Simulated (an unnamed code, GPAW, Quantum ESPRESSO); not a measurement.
# Bands by layer and vacuum level of monolayer Ta2CS2, part 2 of 8

Aim: the bands that angle-resolved photoemission would see on monolayer Ta2CS2, and the vacuum level. Spin–orbit coupling is left out of the bands unless a step names it.

unnamed code, Quantum ESPRESSO 7.5 and GPAW 26.7.0; DFT, LDA, plane-wave PAW, default files, scalar-relativistic (the session's first sound run).

So far. Step 2 (The crystal that the slab is cut from): At this lattice the functional leaves a pressure of -7.3 GPa, which narrows the bands against the functional's own equilibrium. At the Fermi level the DOS is 1.24 states/eV a cell, and on the broadened curves Ta 5d holds 53 % of the total there.

## (3) Relaxation

System of this step: Ta2CS2. The cell holds 5 atoms: 2 S, 2 Ta and 1 C. Its edges and angles: a = 3.287 Å, b = 3.287 Å, c = 20.574 Å, α = 90.0°, β = 90.0°, γ = 120.0°. It derives from Ta2CS2. How the cell was made: sheets cut from a layered crystal; 1 sheet. Regions: L1, 1 atom (1 S); L2, 1 atom (1 Ta); L3, 1 atom (1 C); in, 1 atom (1 Ta); rest, 1 atom (1 S). Vacuum lies along c.

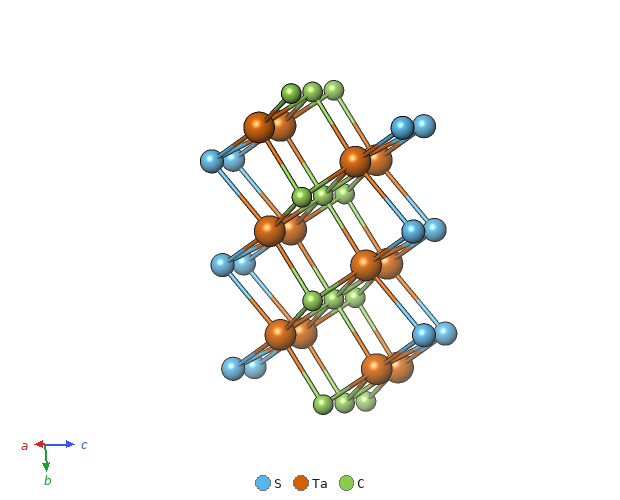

The cell of this step (sulfur blue, tantalum orange, carbon green). 2×3×1 cells are drawn. Some periodic images of atoms are drawn too.

The cut or typed positions aren't at rest, and spectra shift with geometry, so the relaxation comes first. A dispersion term is on. Its parameters are those fitted for PBE, a rough choice beside LDA, which binds strongly by itself.

input.yaml reads:

```yaml
crystal:
  lattice:
    - [3.286764518, 0.0, 0.0]
    - [-1.643382259, 2.846421569, 0.0]
    - [0.0, 0.0, 20.5744689794]
  atoms:
    - { symbol: S, position: [0.666666667, 0.333333333, 0.635470543] }
    - { symbol: Ta, position: [0.333333333, 0.666666667, 0.55754309] }
    - { symbol: C, position: [0.0, 0.0, 0.5] }
    - { symbol: Ta, position: [0.666666667, 0.333333333, 0.44245691] }
    - { symbol: S, position: [0.333333333, 0.666666667, 0.364529457] }
kpoints:
  mp_grid: { grid: [12, 12, 1] }
scf:
  occupations: { method: fermi_dirac, width: 0.05 }
  n_extra_bands: 8
hamiltonian:
  xc: lda
  pseudopotentials: { kind: paw }
  dispersion: d3bj
output:
  forces: true
  write_potential: true
  volumetric_format: []
relax:
  f_tol: 0.03
  max_steps: 45
  cell: { fix: [c, alpha, beta] }
```

Started as:

```sh
$ dft run input.yaml --threads 4 --pin off --max-ram 12288MiB --backend cpu --events-out ev --progress --plain --runs-dir out
```

Numbers of over 12 decimals in the logs are rounded to 6 here.

What it wrote:

```text
Warning: the engine holds no damping parameters fitted to this dispersion correction and functional, so the run takes those fitted to pbe (hamiltonian.dispersion, under Limitations)
[...]
Crystal: 5 atoms, lattice volume = 192.485 Å³
Basis set: ecut = 420 eV, 3837 PW (Γ)
Bands: 29, of which v1, the nominal top of the filled ones, is band 21 counted from 1 (20 counted from 0)
Symmetry: 12 space group operations
[...]
k-points: 19 of 144
[...]
SCF iter   1: F=—  HF=-21353.921462 eV  |F-HF|=—  |Δ(HF+E_count)|=         —  Δρ=6.75e-3  dr2=4.03e-1  ethr=1.77e-3  ⟨swp⟩=8.5  Hψ=3281  notcnv=0  defer=11
[...]
SCF iter   6: F=-21353.870490 eV  HF=-21353.870489 eV  |F-HF|=7.09e-8  |Δ(HF+E_count)|=   7.37e-7  Δρ=6.97e-6  dr2=7.08e-8  ethr=2.38e-10  ⟨swp⟩=11.2  Hψ=4893  notcnv=0
SCF 1 converged in 6 iterations: F = -21353.870490 eV  dr2 = 7.08e-8
[...]
relax step   1: F+E_penalty+E_count = -21353.87048953 eV  Δ(F+E_penalty+E_count) = +0.000e0 eV  max|allowed force component| = 4.739e-1 eV/Å  Δτ_max = 0.0000 Å  P = -4.295 GPa  Ω = 192.485 Å³  fix = [c, alpha, beta]  reactions: c -3.012 GPa  (6 SCF iters, dr2 threshold 1.00e-7 eV, accepted)
Crystal: 5 atoms, lattice volume = 176.005 Å³
Basis set: ecut = 420 eV, 3369 PW (Γ)
[...]
iter 1 solved again at ethr=1.85e-3 eV; its pass at ethr=3.10e-3 eV (dr2=7.76e-1 eV) is discarded
[...]
SCF iter   6: F=-21353.986029 eV  HF=-21353.986029 eV  |F-HF|=1.48e-7  |Δ(HF+E_count)|=   2.01e-6  Δρ=1.10e-5  dr2=1.56e-7  ethr=1.19e-9  ⟨swp⟩=13.7  Hψ=4955  notcnv=0
SCF 2 converged in 6 iterations: F = -21353.986029 eV  dr2 = 1.56e-7
relax step   2: F+E_penalty+E_count = -21353.98602932 eV  Δ(F+E_penalty+E_count) = -1.155e-1 eV  max|allowed force component| = 2.582e-1 eV/Å  Δτ_max = 0.0147 Å  P = +2.862 GPa  Ω = 176.005 Å³  energy of the carried Pulay correction = +4.787e-3 eV  fix = [c, alpha, beta]  reactions: c +1.815 GPa  (6 SCF iters, dr2 threshold 5.00e-7 eV, accepted)
Crystal: 5 atoms, lattice volume = 182.845 Å³
Basis set: ecut = 420 eV, 3633 PW (Γ)
[...]
SCF iter   6: F=-21354.044259 eV  HF=-21354.044259 eV  |F-HF|=4.86e-9  |Δ(HF+E_count)|=   7.94e-7  Δρ=3.57e-6  dr2=2.36e-8  ethr=1.19e-9  ⟨swp⟩=12.9  Hψ=4532  notcnv=0
SCF 3 converged in 6 iterations: F = -21354.044259 eV  dr2 = 2.36e-8
relax step   3: F+E_penalty+E_count = -21354.04425882 eV  Δ(F+E_penalty+E_count) = -5.823e-2 eV  max|allowed force component| = 3.190e-2 eV/Å  Δτ_max = 0.0147 Å  P = -0.205 GPa  Ω = 182.845 Å³  energy of the carried Pulay correction = +2.749e-3 eV  fix = [c, alpha, beta]  reactions: c -0.009 GPa  (6 SCF iters, dr2 threshold 5.00e-7 eV, accepted)
[...]
relax step   4: F+E_penalty+E_count = -21354.04505065 eV  Δ(F+E_penalty+E_count) = -7.918e-4 eV  max|allowed force component| = 4.414e-2 eV/Å  Δτ_max = 0.0080 Å  P = -0.076 GPa  Ω = 182.001 Å³  energy of the carried Pulay correction = +2.997e-3 eV  fix = [c, alpha, beta]  reactions: c -0.181 GPa  (4 SCF iters, dr2 threshold 2.29e-7 eV, accepted)
[...]
relax step   5: F+E_penalty+E_count = -21354.04518543 eV  Δ(F+E_penalty+E_count) = -1.348e-4 eV  max|allowed force component| = 4.734e-3 eV/Å  Δτ_max = 0.0038 Å  P = +0.001 GPa  Ω = 182.111 Å³  energy of the carried Pulay correction = +2.964e-3 eV  fix = [c, alpha, beta]  reactions: c -0.002 GPa  (4 SCF iters, dr2 threshold 1.22e-7 eV, accepted)
[...]
SCF iter   5: F=-21354.042854 eV  HF=-21354.042854 eV  |F-HF|=1.09e-11  |Δ(HF+E_count)|=  1.02e-10  Δρ=9.78e-8  dr2=8.62e-12  ethr=1.00e-12  ⟨swp⟩=9.6  Hψ=3997  notcnv=0
SCF 6 converged in 5 iterations: F = -21354.042854 eV  dr2 = 8.62e-12
relax step   6: F+E_penalty+E_count = -21354.04285394 eV  Δ(F+E_penalty+E_count) = +2.331e-3 eV  max|allowed force component| = 4.318e-3 eV/Å  Δτ_max = 0.0000 Å  P = -0.014 GPa  Ω = 182.111 Å³  fix = [c, alpha, beta]  reactions: c -0.010 GPa  stress off target by 1.62e-2 GPa on what of the cell is left free  SCF on the basis re-selected at this cell (its energy is not comparable with the rows above)  (5 SCF iters)
basis re-selected at this cell: Δ(F+E_penalty+E_count) = +2.331e-3 eV, ΔP = -0.015 GPa vs the last step (what re-selecting the basis moved, of the pressure what is left beyond the Pulay correction that the steps carried, after the strain that the cell walked since its last selection, with what the two solves' SCF thresholds leave and, on support functions, any second-order correction that the steps lacked; it is no m [...]
WARN: The output density's exchange-correlation potential varies sharply where the density is thin. Do not read a vacuum level from v_tot or v_xc, or from such a field of the output density. On a cell that repeats whose density bears no net charge and no dipole along the vacuum's axis use v_es (v_loc + v_h of the components); under efield.dipole_correction with no amplitude use v_es + v_field, which holds any externa [...]
SCF converged after 5 iterations
Free energy (F): -21354.042854 eV
[...]
Internal energy: -21354.028072 eV  (E = F + TS)
E sigma→0 (E₀):  -21354.035463 eV
Entropy (-TS):   -0.014782 eV (-2.956 meV/atom)
Fermi energy:    2.389652 eV
[...]
--- Forces (eV/Å), atoms counted from 1 ---
  atom   1  S      0.00000000     0.00000000     0.00269841
  atom   2  Ta     0.00000000     0.00000000    -0.00431789
  atom   3  C      0.00000000     0.00000000     0.00000000
  atom   4  Ta     0.00000000    -0.00000000     0.00431789
  atom   5  S      0.00000000    -0.00000000    -0.00269841
  max |Σ_I F_I| component: 2.31e-18 eV/Å
--- Stress (GPa, compression-positive) ---
       -0.016214       0.000000      -0.000000
        0.000000      -0.016214      -0.000000
       -0.000000      -0.000000      -0.010295
  P = ⅓ Tr σ = -0.0142 GPa (-0.142 kbar)
--- Band table (eV; the first three rows and the last of 19) ---
  k-point 0: bands = [... 17 lower, 0.2089, 1.6459, 1.6459, 2.1228, 2.3090, 2.3090, 4.2648, 4.2648, ... 4 higher]
  k-point 1: bands = [... 17 lower, 0.4095, 0.9889, 1.1850, 1.8274, 2.6682, 2.7688, 4.2311, 4.4577, ... 4 higher]
  k-point 2: bands = [... 17 lower, 0.1832, 0.4901, 0.7998, 1.2752, 2.9674, 3.1817, 4.2877, 4.9641, ... 4 higher]
  k-point 18: bands = [... 17 lower, -1.5087, -1.1444, -1.1444, 3.2852, 3.3380, 3.3380, 5.5682, 5.5957, ... 4 higher]
--- Relaxed structure (5 steps of the walk, 5 accepted, 1 SCFs on fresh bases) ---
  F+E_penalty+E_count = -21354.04285394 eV   max|allowed force component| = 4.318e-3 eV/Å   (the final SCF, on the basis selected at the relaxed cell)
  cell:  # Å, volume = 182.1112 Å³
    - [3.196971, 0, 0]
    - [-1.598486, 2.768658, 0]
    - [0, 0, 20.5744689794]
  atoms:
    - { symbol: S, position: [0.666667, 0.333333, 0.635633] }
    - { symbol: Ta, position: [0.333333, 0.666667, 0.556961] }
    - { symbol: C, position: [0, 0, 0.500000] }
    - { symbol: Ta, position: [0.666667, 0.333333, 0.443039] }
    - { symbol: S, position: [0.333333, 0.666667, 0.364367] }
```

The job ended after 6.9 s (4 threads of Arm Neoverse V2, shared host; peak memory 0.53 GiB; 25 s of CPU time).

Relaxation path:

| step | energy less that of the first step (eV) | largest force component (eV/Å) | pressure (GPa) | volume (Å³) |
| --- | --- | --- | --- | --- |
| 1 | 0.0000 | 0.4739 | -4.30 | 192.48 |
| 2 | -0.1155 | 0.2582 | 2.86 | 176.01 |
| 3 | -0.1738 | 0.0319 | -0.20 | 182.84 |
| 4 | -0.1746 | 0.0441 | -0.08 | 182.00 |
| 5 | -0.1747 | 0.0047 | 0.00 | 182.11 |
| 6* | -0.1724 | 0.0043 | -0.01 | 182.11 |

Relaxation steps marked * repeat the geometry before them on a plane-wave basis chosen anew for their cell, so energy and pressure can jump there.

The run keeps the 12 symmetry operations that it works with, so distortions that break them were not tested.

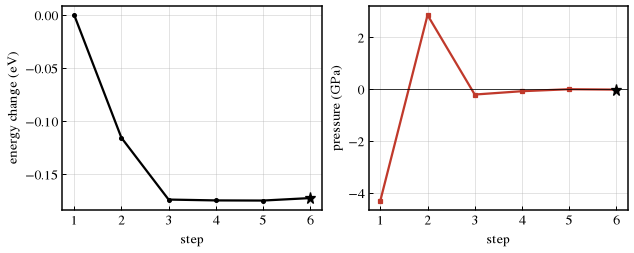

Energy and pressure along the relaxation. Stars mark steps on a basis chosen anew.

```
cell as run  before  after  change
      a (Å)   3.287  3.197  -2.7 %
      b (Å)   3.287  3.197  -2.7 %
```

The atoms that moved most (Å, along periodic axes as changes of fractional coordinates times the final cell, across vacuum about the mean position):

| atom | dx | dy | dz | length |
| --- | --- | --- | --- | --- |
| Ta2 | 0.000 | 0.000 | -0.012 | 0.012 |
| Ta4 | 0.000 | 0.000 | 0.012 | 0.012 |

The relaxed structure:

```cif
data_structure
_symmetry_space_group_name_H-M 'P 1'
_symmetry_Int_Tables_number 1
_cell_length_a 3.1970
_cell_length_b 3.1970
_cell_length_c 20.5745
_cell_angle_alpha 90.000
_cell_angle_beta 90.000
_cell_angle_gamma 120.000
_cell_volume 182.11
loop_
_atom_site_label
_atom_site_type_symbol
_atom_site_fract_x
_atom_site_fract_y
_atom_site_fract_z
_atom_site_occupancy
S1 S 0.66667 0.33333 0.63563 1
Ta2 Ta 0.33333 0.66667 0.55696 1
C3 C 0.00000 0.00000 0.50000 1
Ta4 Ta 0.66667 0.33333 0.44304 1
S5 S 0.33333 0.66667 0.36437 1
```

Numbers from this step:

```
free energy               : -21354.0429 eV
energy at zero smearing   : -21354.0355 eV
smearing term TS          : 0.01478 eV
Fermi energy              : 2.390 eV
pressure                  : -0.01424 GPa
work function, upper face : 5.54 eV
work function, lower face : 5.54 eV
```

The relaxation ends with a largest force component of 0.0043 eV/Å.

## (4) Bands by layer

The main run: bands along the zone's path, the projected DOS and the planar potential.

input.yaml reads:

```yaml
crystal:
  lattice:
    - [3.1969714049, 0.0, 0.0]
    - [-1.5984857025, 2.7686584519, 0.0]
    - [0.0, 0.0, 20.5744689794]
  atoms:
    - { symbol: S, position: [0.6666666667, 0.3333333333, 0.6356326375] }
    - { symbol: Ta, position: [0.3333333333, 0.6666666667, 0.5569606251] }
    - { symbol: C, position: [0.0, 0.0, 0.5] }
    - { symbol: Ta, position: [0.6666666667, 0.3333333333, 0.4430393749] }
    - { symbol: S, position: [0.3333333333, 0.6666666667, 0.3643673625] }
kpoints:
  mp_grid: { grid: [12, 12, 1] }
scf:
  occupations: { method: fermi_dirac, width: 0.05 }
  n_extra_bands: 8
hamiltonian:
  xc: lda
  pseudopotentials: { kind: paw }
output:
  forces: true
  write_potential: true
  volumetric_format: []
  efg: { contact_densities: true }
  dos:
    projected: true
    de: 0.05
    e_range: [-30, 12]
    method: { smearing: { sigma: 0.15, scheme: gaussian } }
  eigenstates:
    kpoints:
      - [0.33333333, 0.33333333, 0.0]
      - [0.31666667, 0.31666667, 0.0]
      - [0.3, 0.3, 0.0]
      - [0.28333333, 0.28333333, 0.0]
      - [0.26666667, 0.26666667, 0.0]
      - [0.25, 0.25, 0.0]
      # [... 40 more points ...]
      - [0.36666667, 0.26666667, 0.0]
      - [0.35, 0.3, 0.0]
    e_range: [-8.0, 4.0]
    unfold:
      supercell_matrix: [[1, 0, 0], [0, 1, 0], [0, 0, 1]]
      layers:
        axis: 3
        edges: [0.169952, 0.447191, 0.447291, 0.552709, 0.552809, 0.830048]
```

What it wrote:

```text
[...]
Crystal: 5 atoms, lattice volume = 182.111 Å³
Basis set: ecut = 420 eV, 3609 PW (Γ)
Bands: 29, of which v1, the nominal top of the filled ones, is band 21 counted from 1 (20 counted from 0)
Symmetry: 12 space group operations
[...]
k-points: 19 of 144
[...]
SCF iter   1: F=—  HF=-21352.289310 eV  |F-HF|=—  |Δ(HF+E_count)|=         —  Δρ=7.25e-3  dr2=4.72e-1  ethr=1.77e-3  ⟨swp⟩=8.8  Hψ=3373  notcnv=0  defer=11
[...]
SCF iter   7: F=-21352.230878 eV  HF=-21352.230878 eV  |F-HF|=4.77e-10  |Δ(HF+E_count)|=   4.53e-8  Δρ=1.90e-6  dr2=4.45e-9  ethr=2.38e-10  ⟨swp⟩=21.2  Hψ=5160  notcnv=0
SCF 1 converged in 7 iterations: F = -21352.230878 eV  dr2 = 4.45e-9
[...]
NSCF: frozen V_eff on 48 k-points
[...]
SCF converged after 7 iterations
Free energy (F): -21352.230878 eV
[...]
Internal energy: -21352.216096 eV  (E = F + TS)
E sigma→0 (E₀):  -21352.223487 eV
Entropy (-TS):   -0.014782 eV (-2.956 meV/atom)
Fermi energy:    2.389630 eV
[...]
--- Forces (eV/Å), atoms counted from 1 ---
  atom   1  S      0.00000000    -0.00000000     0.14622791
  atom   2  Ta     0.00000000     0.00000000     0.08233449
  atom   3  C      0.00000000     0.00000000     0.00000000
  atom   4  Ta    -0.00000000    -0.00000000    -0.08233449
  atom   5  S     -0.00000000     0.00000000    -0.14622791
  max |Σ_I F_I| component: 2.78e-17 eV/Å
[...]
atom   1  S  V_zz =    -2.975276   η = 0.0000   by run symmetry: allowed
            electrostatic potential = -1629.130939 V   contact ρ = 19606.662517 e/Å³
  atom   2  Ta V_zz =    -8.877354   η = 0.0000   by run symmetry: allowed
            electrostatic potential = -14479.958607 V   contact ρ = 8123666.707459 e/Å³
  atom   3  C  V_zz =    +0.325790   η = 0.0000   by run symmetry: allowed
            electrostatic potential = -409.851993 V   contact ρ = 852.368216 e/Å³
  atom   4  Ta V_zz =    -8.877354   η = 0.0000   by run symmetry: allowed
            electrostatic potential = -14479.958607 V   contact ρ = 8123666.707459 e/Å³
  atom   5  S  V_zz =    -2.975276   η = 0.0000   by run symmetry: allowed
            electrostatic potential = -1629.130939 V   contact ρ = 19606.662517 e/Å³
--- Band table (eV; the first three rows and the last of 19) ---
  k-point 0: bands = [... 17 lower, 0.2089, 1.6459, 1.6459, 2.1228, 2.3090, 2.3090, 4.2648, 4.2648, ... 4 higher]
  k-point 1: bands = [... 17 lower, 0.4094, 0.9889, 1.1849, 1.8274, 2.6682, 2.7687, 4.2311, 4.4576, ... 4 higher]
  k-point 2: bands = [... 17 lower, 0.1832, 0.4901, 0.7998, 1.2752, 2.9673, 3.1817, 4.2877, 4.9641, ... 4 higher]
  k-point 18: bands = [... 17 lower, -1.5087, -1.1444, -1.1444, 3.2851, 3.3380, 3.3380, 5.5682, 5.5956, ... 4 higher]
```

Elapsed: 5.6 s, on 4 threads; peak memory 0.57 GiB; 18 s of CPU time.

This step gave:

| Item | Value |
| --- | --- |
| free energy | -21352.2309 eV |
| energy at zero smearing | -21352.2235 eV |
| share of occupied states in no projected shell | 0.0091 of the occupied states in the window |
| DOS at the Fermi level | 1.690 states/eV/cell |

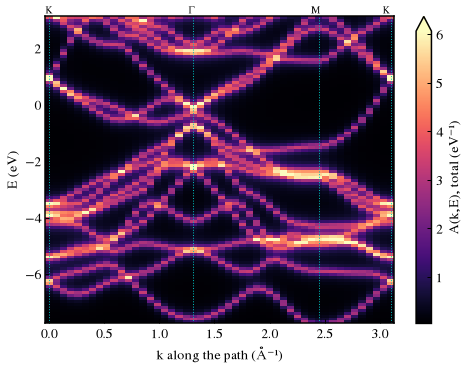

A(k,E), total over k along the path and E. Zero: Fermi level.

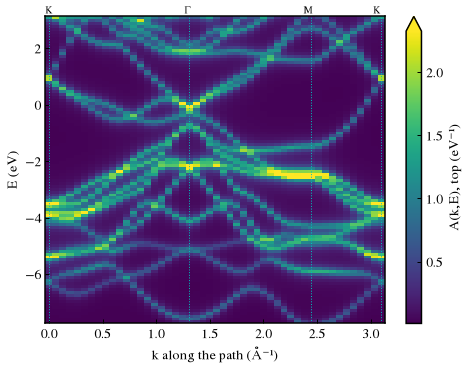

A(k,E), top over k along the path and E. Zero: Fermi level.

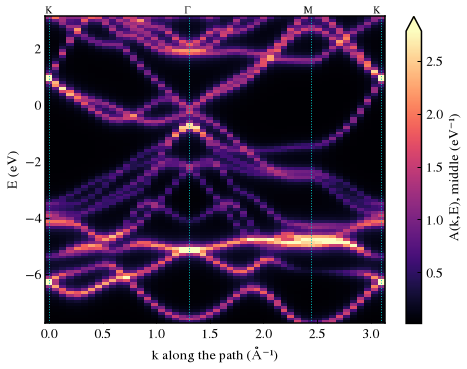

A(k,E), middle over k along the path and E. Zero: Fermi level.

Peaks of A(k,E) at the labelled points: for each region the eleven nearest the zero at most, each over 6 % of that point's highest, and the highest may be left out; weight and spread sum the levels within three half widths or 0.3 eV, so near peaks share levels. Peaks of the spectral function, the first 40 of 67 rows:

```
point  weight on  E (eV)  A (1/eV)  weight near the peak  rms spread of levels (eV)
    K      total   -6.28     6.475                     2                          0
    K      total   -5.38     5.955                     2                      0.031
    K      total   -4.18     4.108                     3                      0.133
    K      total    -3.9     7.212                     3                      0.133
    K      total   -3.54     6.913                     2                          0
    K      total    0.94     9.008                     3                      0.025
    K        top   -6.28     1.142                 0.345                          0
    K        top   -5.38     2.584                 0.878                      0.031
    K        top   -4.16     0.999                 0.977                      0.112
    K        top    -3.9     2.777                 0.977                      0.112
    K        top   -3.54     2.984                 0.875                          0
    K        top    0.92     2.444                  0.82                      0.026
    K     middle   -6.28     4.188                  1.31                          0
    K     middle   -5.38     0.784                 0.243                       0.03
    K     middle   -4.18     2.144                 1.044                      0.139
    K     middle    -3.9     1.656                 1.044                      0.139
    K     middle   -3.54     0.943                 0.248                          0
    K     middle    0.94     4.133                 1.357                      0.023
    Γ      total   -7.58     3.193                     1                          0
    Γ      total   -5.14      6.39                     2                          0
    Γ      total   -4.12     3.289                     1                          0
    Γ      total    -2.2     7.525                     3                      0.065
    Γ      total   -0.74     6.704                     2                          0
    Γ      total   -0.08      7.27                     3                      0.088
    Γ      total    1.88     6.791                     3                      0.133
    Γ      total    2.16     3.966                     3                      0.133
    Γ        top   -7.58     0.856                 0.268                          0
    Γ        top   -5.14     1.046                 0.323                          0
    Γ        top   -4.12     1.426                  0.44                          0
    Γ        top   -2.18     3.053                 1.207                      0.065
    Γ        top   -0.74     1.728                 0.504                          0
    Γ        top   -0.08     2.895                 1.134                      0.083
    Γ        top    1.88     2.138                 0.883                      0.127
    Γ        top    2.14     1.045                 0.883                      0.127
    Γ     middle   -7.58     1.477                 0.463                          0
    Γ     middle   -5.14     4.292                 1.352                          0
    Γ     middle   -4.12     0.436                  0.12                          0
    Γ     middle    -2.2     1.421                 0.583                      0.068
    Γ     middle   -0.74     3.244                 0.991                          0
    Γ     middle   -0.26     1.609                 0.731                      0.093
```

The DOS has structure finer than the step of the table below, so its rows give means over 1 eV, whole bins alone (the curve runs from -16.7 to 4.12 eV). Peaks (eV: height): total -4.9: 7.49, -2.5: 5.24, 2.0: 4.36, 3.2: 5.93; S 3p -5.9: 1.56, -5.1: 2.24, -2.5: 3.39, 3.2: 1.43; Ta 5d -4.9: 2.90, 2.0: 3.16, 3.2: 3.88, 3.7: 3.32; C 2p -6.5: 0.747, -5.9: 0.850, -4.9: 2.49, 1.9: 0.438; S 3s -12.7: 2.61, -11.9: 0.583.

* holds the states left over by the projection beside any projected weight of its own. Table of DOS by E, zero at the Fermi level; means over each step; 7 of 8 lines; values in states/eV/cell:

```
E (eV)  total     S 3p   Ta 5d     C 2p     S 3s     C 2s    Ta 6s
   -16      0        0       0        0        0        0        0
   -15  0.118  0.00197  2.0e-4   2.2e-4   0.0517  0.00980   0.0540
   -14  0.877   0.0248  0.0268   0.0101    0.537   0.0308    0.237
   -13   2.69   0.0663   0.431   0.0120     1.91   0.0548    0.184
   -12   1.77   0.0138   0.383  0.00758    0.469    0.709    0.132
   -11  0.547  0.00310   0.122  0.00135   0.0888    0.293   0.0177
   -10      0        0       0        0        0        0        0
    -9      0        0       0        0        0        0        0
    -8  0.255   0.0450  0.0925   0.0702  0.00773  0.00139   0.0346
    -7   1.34    0.192   0.474    0.427   0.0683   0.0109    0.145
    -6   2.25    0.687   0.690    0.585   0.0641   0.0126    0.163
    -5   4.67     1.45    1.72     1.28   0.0481   0.0155   0.0282
    -4   3.18     1.50    1.13    0.365   0.0717   0.0210   0.0201
    -3   3.62     2.22   0.944    0.200    0.114   0.0289   0.0380
    -2   2.69     1.63   0.752    0.152   0.0528   0.0232   0.0226
    -1   1.60    0.685   0.703    0.164  0.00601  0.00443  0.00623
     0   1.15    0.397   0.622   0.0946  0.00271  0.00281  0.00504
     1   1.28    0.277   0.869   0.0776  0.00439  0.00412   0.0113
     2   3.01    0.318    2.20    0.294   0.0248  0.00588   0.0418
     3   4.22    0.793    2.93    0.243   0.0470  0.00242   0.0514
```

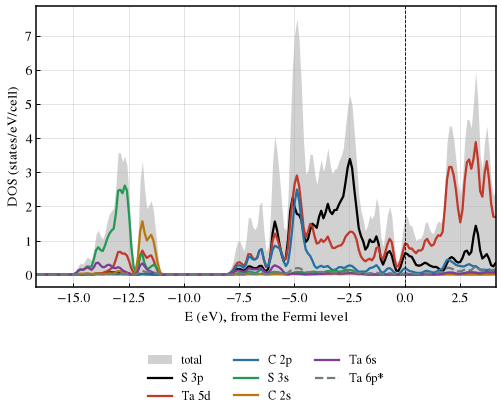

DOS against E.

(Continued in part 3 of 8.)

[Logs are printed without paths, hosts, clocks, repeated set-up lines and the standing remarks that a program may print on its own settings, such as how far it seeks lower states.]

[Hosts, paths, dates, database ids (printed as entryN), source tags and the programs' standing remarks are cut or masked in the printed files.]

[Maps of the electrostatic potential energy from the unnamed code leave out the sawtooth potential of an applied field or a dipole correction, so their vacuum need not be flat; work functions include it.]
